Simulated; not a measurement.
# Neighbours in Se, shell by shell

Se (space group Im3̄m, No. 229), with a = 3.359 Å. The picture shows the structure after relaxing cell and atoms with LDA.

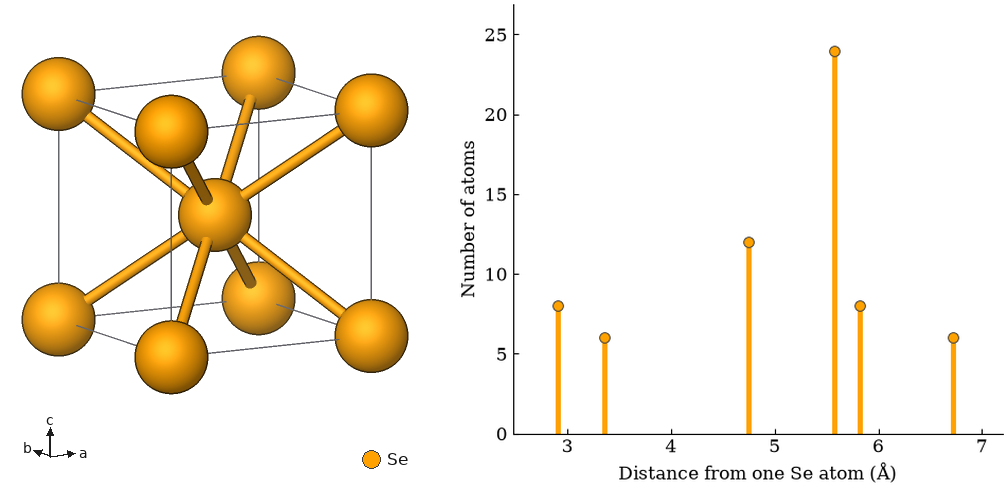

Counting outward from one Se, the atoms come in shells: 8 Se at 2.91 Å, 6 Se at 3.36 Å, 12 Se at 4.75 Å and 24 Se at 5.57 Å. Eight nearest neighbours with six more only 15 % farther out mark a body-centred cubic lattice. These are the distances at which a pair distribution function of the crystal peaks.

```
distance (Å)  element  atoms
       2.909       Se      8
       3.359       Se      6
       4.751       Se     12
       5.571       Se     24
       5.819       Se      8
       6.719       Se      6
```

Se normally takes another structure (P3₁21).

The underlying crystal structure is not the ambient form of Se, or its cell was measured under non-ambient conditions.

Measured cost: 8.6 s on 4 threads of Arm Neoverse N1, shared host (cell relaxation, LDA, Se, 1 atom, k-mesh 20×20×20, cutoff 420 eV).
